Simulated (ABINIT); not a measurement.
# Li3OBr (Pm-3m): a self-consistent loop beyond G0W0, cycle by cycle

Aim: iterate the self-energy on Li3OBr (Pm-3m) and follow the gap from cycle to cycle.

Main program and level: ABINIT 10.8.3; LDA and many-body steps on it, plane waves.

## 1. Starting point

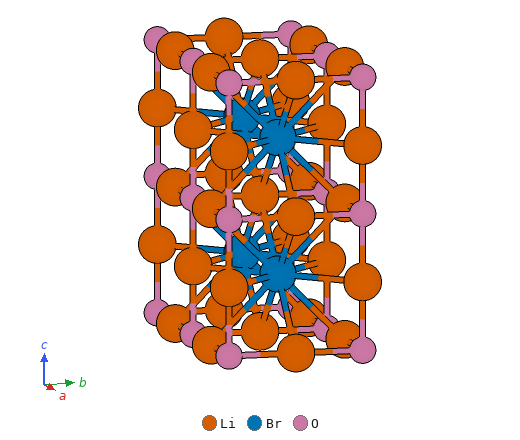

Start, viewed slightly off an axis; lithium orange, bromine blue, oxygen pink. 2×1×2 cells are drawn. Some periodic images of atoms are drawn too.

The cell and positions are those that the Materials Project relaxed with its own functionals (PBE, PBE+U or r2SCAN), kept fixed.

## 2. Empty states on the mesh, 2×2×2 mesh, 40 bands

This step: ABINIT 10.8.3; DFT, LDA, plane waves, norm-conserving pseudopotentials.

The sums over transitions need many empty states on a uniform mesh; this step solves for them.

run.abi reads:

```
acell 3*1.0 Angstrom
rprim 
  3.948643000000 0.000000000000 0.000000000000
  0.000000000000 3.948643000000 0.000000000000
  0.000000000000 0.000000000000 3.948643000000
ntypat 3
znucl 3 35 8
natom 5
typat 1 1 1 2 3
xred 
  0.500000000000 0.000000000000 0.000000000000
  0.000000000000 0.000000000000 0.500000000000
  0.000000000000 0.500000000000 0.000000000000
  0.500000000000 0.500000000000 0.500000000000
  0.000000000000 0.000000000000 0.000000000000
pp_dirpath "pseudos"
pseudos "Li.upf, Br.upf, O.upf"
ecut 36
ngkpt 2 2 2
nshiftk 1
shiftk 0 0 0
kptopt 1
chksymbreak 0
iscf -2
irdden 1
istwfk *1
nband 40
nbdbuf 4
tolwfr 1e-09
nstep 60
prtvol 0
indata_prefix "in"
outdata_prefix "out"
tmpdata_prefix "tmp"
```

Started as:

```console
$ OMP_NUM_THREADS=1 mpirun -n 4 abinit run.abi > log
```

Numbers of over 12 decimals in the logs are rounded to 6 here.

Output:

```text
.Version 10.8.3 of ABINIT. v10.8.2 released Aug 2026.

 Symmetries : space group Pm -3 m (#221); Bravais cP (primitive cubic)
[... echo of the input left out ...]
== DATASET  1 ==================================================================
-   mpi_nproc: 4, omp_nthreads: 1 (-1 if OMP is not activated)

--- !DatasetInfo
iteration_state: {dtset: 1, }
dimensions: {natom: 5, nkpt: 4, mband: 40, nsppol: 1, nspinor: 1, nspden: 1, mpw: 4337, }
cutoff_energies: {ecut:  36.0, pawecutdg:  -1.0, }
[...]
0.80543    0.82348    0.82348    0.82348    0.82771    0.82771    0.82771    0.87126
   0.91580    1.09176    1.09176    1.18301    1.18301    1.18301    1.35099    1.35278
 prteigrs : prtvol=0 or 1, do not print more k-points.

== END DATASET(S) ==============================================================
================================================================================

 -outvars: echo values of variables after computation  --------
            nband          40
             nkpt           4
          spgroup         221
 [... the other variables as echoed above ...]

 Calculation completed.
```

The job ended after 4.8 s (4 MPI ranks of Intel Xeon Platinum 8488C (Sapphire Rapids), shared host; peak memory 0.3 GiB).

This step gave:

| Property | Result |
| --- | --- |
| gap | 4.253 eV |
| k of the valence top | 0.5, 0.5, 0 |
| k of the conduction bottom | 0.5, 0.5, 0 |
| least direct gap | 4.253 eV |
| k points computed | 4 |
| lowest point of the top converged band, above the valence top | 26.25 eV |

On this mesh the gap is 4.253 eV.

The density comes from a self-consistent run that is not shown.

## 3. Screening, 2×2×2 mesh, 36 bands, screening to 87.1 eV

The RPA dielectric matrix is built and inverted for each q.

This step: RPA screening on LDA, plane waves, norm-conserving pseudopotentials.

Edit run.abi of step 2 so:

```diff
@@ -23,10 +23,11 @@
 chksymbreak 0
-iscf -2
-irdden 1
 istwfk *1
-nband 40
-nbdbuf 4
-tolwfr 1e-09
-nstep 60
-prtvol 0
+occopt 1
+irdwfk 1
+optdriver 3
+nband 36
+ecuteps 3.2
+inclvkb 2
+awtr 1
+symchi 1
 indata_prefix "in"
```

Output:

```text
.Version 10.8.3 of ABINIT. v10.8.2 released Aug 2026.

 Symmetries : space group Pm -3 m (#221); Bravais cP (primitive cubic)
[... echo of the input left out ...]
== DATASET  1 ==================================================================
-   mpi_nproc: 4, omp_nthreads: 1 (-1 if OMP is not activated)

--- !DatasetInfo
iteration_state: {dtset: 1, }
dimensions: {natom: 5, nkpt: 4, mband: 36, nsppol: 1, nspinor: 1, nspden: 1, mpw: 4337, }
cutoff_energies: {ecut:  36.0, pawecutdg:  -1.0, }
electrons: {nelect:   2.20000000E+01, charge:   0.00000000E+00, occopt:   1.00000000E+00, tsmear:   1.00000000E-02, }

 SCREENING: Calculation of the susceptibility and dielectric matrices

 Based on a program developped by R.W. Godby, V. Olevano, G. Onida, and L. Reining.
 Incorporated in ABINIT by V. Olevano, G.-M. Rignanese, and M. Torrent.
.Using double precision arithmetic ; gwpc =  8

[... cell and pseudopotentials left out ...]
--------------------------------------------------------------------------------

 ==== K-mesh for the wavefunctions ====
 Number of points in the irreducible wedge :     4
[... list of points left out ...]
 Together with 48 symmetry operations and time-reversal symmetry
 yields     8 points in the full Brillouin Zone.

 ==== Q-mesh for the screening function ====
 Number of points in the irreducible wedge :     4
[... list of points left out ...]
 Together with 48 symmetry operations and time-reversal symmetry
 yields     8 points in the full Brillouin Zone.

 setmesh: FFT mesh size selected  =    27x   27x   27
          total number of points  =        19683

 vcoul_init : cutoff-mode = AUXILIARY_FUNCTION
 q-points for optical limit:   1
     1)      0.000010    0.000020    0.000030

- screening: taking advantage of time-reversal symmetry
- Maximum band index for partially occupied states nbvw = 11
- Remaining bands to be divided among processors   nbcw = 25
- Number of bands treated by each node ~6

 Number of electrons calculated from density =   22.0000; Expected =   22.0000
 average of density, n =  0.052952
 r_s =    1.6520
 omega_plasma =   22.1971 [eV]

 calculating chi0 at frequencies [eV] :
  1    0.000000E+00    0.000000E+00
  2    0.000000E+00    2.219713E+01

--------------------------------------------------------------------------------
  q-point number  1        q = ( 0.000000, 0.000000, 0.000000) [r.l.u.]
--------------------------------------------------------------------------------
[... chi0 elements left out ...]
 For q-point:  0.000010 0.000020 0.000030
  dielectric constant =   4.4851
  dielectric constant without local fields =   5.0098

  Average fulfillment of the sum rule on Im[epsilon] for q-point    1 :     35.73  [%]
[... wings left out ...]
  q-point number  2        q = ( 0.500000, 0.000000, 0.000000) [r.l.u.]
--------------------------------------------------------------------------------
[... chi0 elements left out ...]
  Average fulfillment of the sum rule on Im[epsilon] for q-point    2 :     49.11  [%]

 [... 2 further q-points ...]
```

It took 3.4 s on 4 MPI ranks; peak memory 0.53 GiB.

Numbers from this step:

* ε∞ with local fields, on this mesh, along the program's q direction: 4.485
* the same without local fields: 5.010
* plasma frequency: 22.20 eV
* plane waves in the screening matrix: 123

Local fields lower ε∞ by 10 %. On a Γ-centred mesh this coarse the value itself is usually too large, while a short band sum pulls it down.

## 4. G0W0

The self-energy is evaluated for the states that the input lists, and the levels follow from it, in one-shot runs by the linearised quasiparticle equation.

This step: G0W0 on LDA, plane waves, norm-conserving pseudopotentials.

Edit run.abi of step 3 so:

```diff
@@ -26,8 +26,17 @@
 irdwfk 1
-optdriver 3
+optdriver 4
 nband 36
+gwcalctyp 0
+ecutsigx 36
+symsigma 1
+nkptgw 2
+kptgw 
+  0.5000000000 0.5000000000 0.0000000000
+  0.0000000000 0.0000000000 0.0000000000
+bdgw 
+  10 13
+  9 14
 ecuteps 3.2
-inclvkb 2
-awtr 1
-symchi 1
+irdscr 1
+ppmodel 1
 indata_prefix "in"
```

Output:

```text
.Version 10.8.3 of ABINIT. v10.8.2 released Aug 2026.

 Symmetries : space group Pm -3 m (#221); Bravais cP (primitive cubic)
[... echo of the input left out ...]
== DATASET  1 ==================================================================
-   mpi_nproc: 4, omp_nthreads: 1 (-1 if OMP is not activated)

--- !DatasetInfo
iteration_state: {dtset: 1, }
dimensions: {natom: 5, nkpt: 4, mband: 36, nsppol: 1, nspinor: 1, nspden: 1, mpw: 4337, }
cutoff_energies: {ecut:  36.0, pawecutdg:  -1.0, }
electrons: {nelect:   2.20000000E+01, charge:   0.00000000E+00, occopt:   1.00000000E+00, tsmear:   1.00000000E-02, }

 SIGMA: Calculation of the GW corrections

 Based on a program developped by R.W. Godby, V. Olevano, G. Onida, and L. Reining.
 Incorporated in ABINIT by V. Olevano, G.-M. Rignanese, and M. Torrent.
.Using double precision arithmetic ; gwpc =  8

[... cell and pseudopotentials left out ...]
--------------------------------------------------------------------------------

 ==== K-mesh for the wavefunctions ====
 Number of points in the irreducible wedge :     4
[... list of points left out ...]
 Together with 48 symmetry operations and time-reversal symmetry
 yields     8 points in the full Brillouin Zone.

 ==== Q-mesh for screening function ====
 Number of points in the irreducible wedge :     4
[... list of points left out ...]
 Together with 48 symmetry operations and time-reversal symmetry
 yields     8 points in the full Brillouin Zone.

 vcoul_init : cutoff-mode = AUXILIARY_FUNCTION
 q-points for optical limit:   1
     1)      0.000010    0.000020    0.000030
 setmesh: FFT mesh size selected  =    45x   45x   45
          total number of points  =        91125

 Number of electrons calculated from density =   22.0000; Expected =   22.0000
 average of density, n =  0.052952
 r_s =    1.6520
 omega_plasma =   22.1971 [eV]

 === KS Band Gaps ===
  >>>> For spin  1
   Minimum direct gap =   4.2527 [eV], located at k-point      :   0.5000  0.5000  0.0000
   Fundamental gap    =   4.2527 [eV], Top of valence bands at :   0.5000  0.5000  0.0000
                                       Bottom of conduction at :   0.5000  0.5000  0.0000
 SIGMA fundamental parameters:
 PLASMON POLE MODEL  1
 number of plane-waves for SigmaX                 4337
 number of plane-waves for SigmaC and W            123
 number of plane-waves for wavefunctions          4337
 number of bands                                    36
 number of independent spin polarizations            1
 number of spinorial components                      1
 number of k-points in IBZ                           4
 number of q-points in IBZ                           4
 number of symmetry operations                      48
 number of k-points in BZ                            8
 number of q-points in BZ                            8
 number of frequencies for dSigma/dE                 9
 frequency step for dSigma/dE [eV]                0.25
 number of omega for Sigma on real axis              0
 max omega for Sigma on real axis  [eV]           0.00
 zcut for avoiding poles [eV]                     0.10

 EPSILON^-1 parameters (SCR file):
 dimension of the eps^-1 matrix on file            123
 dimension of the eps^-1 matrix used               123
 number of plane-waves for wavefunctions          4337
 number of bands                                    36
 number of q-points in IBZ                           4
 number of frequencies                               2
 number of real frequencies                          1
 number of imag frequencies                          1

 matrix elements of self-energy operator (all in [eV])

 Perturbative Calculation

--- !SelfEnergy_ee
iteration_state: {dtset: 1, }
kpoint     : [   0.500,    0.500,    0.000, ]
spin       : 1
KS_gap     :    4.253
QP_gap     :    6.074
Delta_QP_KS:    1.821
data: !SigmaeeData |
     Band     E0 <VxcDFT>   SigX SigC(E0)      Z dSigC/dE  Sig(E)    E-E0       E
       10   1.879 -17.936 -22.847   4.507   0.774  -0.293 -18.249  -0.312   1.567
       11   1.879 -17.936 -22.847   4.507   0.774  -0.293 -18.249  -0.312   1.567
       12   6.132  -8.594  -3.577  -3.221   0.840  -0.191  -7.085   1.509   7.641
       13   7.831 -10.111  -5.108  -3.117   0.836  -0.196  -8.534   1.576   9.407

--- !SelfEnergy_ee
iteration_state: {dtset: 1, }
kpoint     : [   0.000,    0.000,    0.000, ]
spin       : 1
KS_gap     :    4.876
QP_gap     :    6.697
Delta_QP_KS:    1.821
data: !SigmaeeData |
     Band     E0 <VxcDFT>   SigX SigC(E0)      Z dSigC/dE  Sig(E)    E-E0       E
        9   1.464 -16.850 -21.555   4.245   0.780  -0.281 -17.209  -0.359   1.105
       10   1.464 -16.850 -21.555   4.245   0.780  -0.281 -17.209  -0.359   1.105
       11   1.464 -16.850 -21.555   4.245   0.780  -0.281 -17.209  -0.359   1.105
       12   6.340 -10.237  -5.215  -3.267   0.833  -0.200  -8.775   1.462   7.803
       13   8.012  -8.680  -3.736  -3.209   0.837  -0.194  -7.227   1.453   9.465
       14   8.012  -8.680  -3.736  -3.209   0.837  -0.194  -7.227   1.453   9.465

== END DATASET(S) ==============================================================
================================================================================

 -outvars: echo values of variables after computation  --------
           etotal      0.0000000000E+00
            nband          36
             nkpt           4
          spgroup         221
 [... the other variables as echoed above ...]

 Calculation completed.
```

Elapsed: 3.1 s, on 4 MPI ranks; peak memory 0.48 GiB; 12 s of CPU time.

This step gave:

| Property | Result |
| --- | --- |
| G0W0 gap on the points computed | 6.074 eV |
| starting gap on the mesh | 4.253 eV |
| k of the valence top | 0.5, 0.5, 0 |
| k of the conduction bottom | 0.5, 0.5, 0 |
| Z at the valence top | 0.774 |
| Z at the conduction bottom | 0.84 |
| least direct G0W0 gap on the computed points | 6.074 eV |

The gap on the mesh goes from 4.25 eV to 6.07 eV, a correction of +1.82 eV.

## 5. QSGW, cycle 1

This step: QSGW on LDA, plane waves, norm-conserving pseudopotentials.

Edit run.abi of step 4 so:

```diff
@@ -28,12 +28,16 @@
 nband 36
-gwcalctyp 0
+gwcalctyp 28
 ecutsigx 36
-symsigma 1
-nkptgw 2
+symsigma 0
+nkptgw 4
 kptgw 
+  0.0000000000 0.0000000000 0.0000000000
+  0.5000000000 0.0000000000 0.0000000000
   0.5000000000 0.5000000000 0.0000000000
-  0.0000000000 0.0000000000 0.0000000000
+  0.5000000000 0.5000000000 0.5000000000
 bdgw 
-  10 13
-  9 14
+  6 20
+  6 20
+  6 20
+  6 20
 ecuteps 3.2
@@ -41,2 +45,3 @@
 ppmodel 1
+rhoqpmix 0.3
 indata_prefix "in"
```

Output:

```text
.Version 10.8.3 of ABINIT. v10.8.2 released Aug 2026.

 Symmetries : space group Pm -3 m (#221); Bravais cP (primitive cubic)
[... echo of the input left out ...]
== DATASET  1 ==================================================================
-   mpi_nproc: 4, omp_nthreads: 1 (-1 if OMP is not activated)

--- !DatasetInfo
iteration_state: {dtset: 1, }
dimensions: {natom: 5, nkpt: 4, mband: 36, nsppol: 1, nspinor: 1, nspden: 1, mpw: 4337, }
cutoff_energies: {ecut:  36.0, pawecutdg:  -1.0, }
electrons: {nelect:   2.20000000E+01, charge:   0.00000000E+00, occopt:   1.00000000E+00, tsmear:   1.00000000E-02, }

 SIGMA: Calculation of the GW corrections

 Based on a program developped by R.W. Godby, V. Olevano, G. Onida, and L. Reining.
 Incorporated in ABINIT by V. Olevano, G.-M. Rignanese, and M. Torrent.
.Using double precision arithmetic ; gwpc =  8

[... cell and pseudopotentials left out ...]
--------------------------------------------------------------------------------

 ==== K-mesh for the wavefunctions ====
 Number of points in the irreducible wedge :     4
[... list of points left out ...]
 Together with 48 symmetry operations and time-reversal symmetry
 yields     8 points in the full Brillouin Zone.

 ==== Q-mesh for screening function ====
 Number of points in the irreducible wedge :     4
[... list of points left out ...]
 Together with 48 symmetry operations and time-reversal symmetry
 yields     8 points in the full Brillouin Zone.

 vcoul_init : cutoff-mode = AUXILIARY_FUNCTION
 q-points for optical limit:   1
     1)      0.000010    0.000020    0.000030
 setmesh: FFT mesh size selected  =    45x   45x   45
          total number of points  =        91125

 Number of electrons calculated from density =   22.0000; Expected =   22.0000
[...]
--- !SelfEnergy_ee
iteration_state: {dtset: 1, }
kpoint     : [   0.500,    0.500,    0.000, ]
spin       : 1
KS_gap     :    4.253
QP_gap     :    6.450
Delta_QP_KS:    2.198
data: !SigmaeeData |
     Band     E_DFT   <VxcDFT>   E(N-1)  <Hhartree>   SigX  SigC[E(N-1)]    Z     dSigC/dE  Sig[E(N)]  DeltaE  E(N)_pert E(N)_diago
[...]
--- !SelfEnergy_ee
iteration_state: {dtset: 1, }
kpoint     : [   0.500,    0.500,    0.500, ]
spin       : 1
KS_gap     :    8.951
QP_gap     :   11.786
Delta_QP_KS:    2.836
data: !SigmaeeData |
     Band     E_DFT   <VxcDFT>   E(N-1)  <Hhartree>   SigX  SigC[E(N-1)]    Z     dSigC/dE  Sig[E(N)]  DeltaE  E(N)_pert E(N)_diago
[...]
19    17.440   -10.994    17.440    28.434    -4.720    -3.400     1.000     0.000    -8.119     2.874    20.314    20.308
       20    17.440   -10.994    17.440    28.434    -4.720    -3.390     1.000     0.000    -8.110     2.884    20.324    20.330

 New Fermi energy :        1.728034E-01 Ha ,    4.702220E+00 eV

 === QP Band Gaps ===
  >>>> For spin  1
   Minimum direct gap =   6.4540 [eV], located at k-point      :   0.5000  0.5000  0.0000
   Fundamental gap    =   6.4540 [eV], Top of valence bands at :   0.5000  0.5000  0.0000
                                       Bottom of conduction at :   0.5000  0.5000  0.0000

 writing QP data on file : out_QPS

 Convergence of QP corrections
 >>>>> For spin  1 <<<<<
.  kptgw no:  1; Maximum DeltaE = (  -0.461  -0.000) for band index: 10
.  kptgw no:  2; Maximum DeltaE = (  -0.577   0.000) for band index: 10
.  kptgw no:  3; Maximum DeltaE = (   2.027  -0.000) for band index: 15
.  kptgw no:  4; Maximum DeltaE = (   2.314  -0.000) for band index: 15

== END DATASET(S) ==============================================================
================================================================================

 -outvars: echo values of variables after computation  --------
           etotal      0.0000000000E+00
            nband          36
             nkpt           4
          spgroup         221
 [... the other variables as echoed above ...]

 Calculation completed.
```

Wall time 7.3 s (4 MPI ranks); peak memory 0.93 GiB.

This step gave:

| Item | Value |
| --- | --- |
| quasiparticle gap on the mesh | 6.454 eV |
| gap of the density functional on the mesh | 4.253 eV |
| k of the valence top | 0.5, 0.5, 0 |
| k of the conduction bottom | 0.5, 0.5, 0 |
| Z at the valence top | 1 |
| Z at the conduction bottom | 1 |
| least direct quasiparticle gap on the computed points | 6.454 eV |

Against G0W0 in ABINIT (2×2×2 mesh, 36 bands, screening to 87.1 eV, Godby-Needs plasmon pole), the gap moves by +0.380 eV.

(Part 1 of 4 ends here.)

[Paths, hosts, dates, memory and timing lines, banners, echoed tables and standing remarks are left out of the program output.]

[Logs are printed without paths, hosts, clocks, repeated set-up lines and the standing remarks that a program may print on its own settings, such as how far it seeks lower states.]

[Runs of the session that timed out or met a known fault of the program may be left out.]

[Hosts, paths, dates, database ids (printed as entryN), source tags and the programs' standing remarks are cut or masked in the printed files.]

[G0W0 gaps are taken among the corrected bands and points alone; a level outside them can change the order at an edge.]

[Where the unnamed code stands beside ABINIT at settings called matched, ABINIT's density can come from a denser mesh and the files from another edition; pairs whose starting gaps differed by over 0.03 eV were left out, so agreement reads better than it is.]
